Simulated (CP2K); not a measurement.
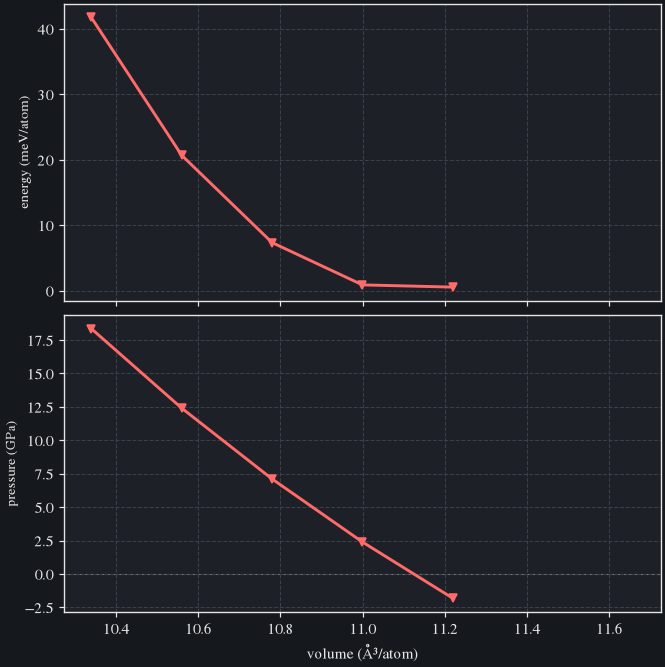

The picture above shows the energy and pressure against volume for Ni₃Ge, space group Pm-3m (No. 221).

Starting cell:
```xyz
4
Lattice="3.5303 0.0000 0.0000 0.0000 3.5303 0.0000 0.0000 0.0000 3.5303" Properties=species:S:1:pos:R:3 pbc="T T T"
Ge    0.0000    0.0000    0.0000
Ni    1.7652    1.7652    0.0000
Ni    0.0000    1.7652    1.7652
Ni    1.7652    0.0000    1.7652
```

Method: DFT in Gaussian orbitals with a plane-wave density, collinear spins; energies at scaled volumes of the given cell, shape and fractions fixed, counted from the fit's minimum, third-order Birch-Murnaghan fit (CP2K 2026.2). Level: PBEsol, collinear spin.

k mesh 8×8×8; occupations Fermi–Dirac; smearing width 0.05 eV; potentials GTH PBE with UZH TZVP basis (short range sets on d metals); density cutoff 8163 eV; program settings ngrids 5, basis sets Ge TZVP-MOLOPT-PBE-GTH-q4, basis sets Ni TZVP-MOLOPT-SR-GTH-q18, cutoff ry 600 Ry, rel cutoff ry 60 Ry.

The points at volume 11.44 Å³/atom and 11.66 Å³/atom are left out of the plot. What values does the calculation give there?

```tsv
volume (Å³/atom)	energy (meV/atom)	pressure (GPa)
11.44	5.69	-5.58
11.66	15.69	-8.92
```

Time and hardware: the PBEsol equation of state behind this (4 atoms in its input) took 8.7 min of wall time on 3 threads of Arm Neoverse V2. The host was shared with other jobs.
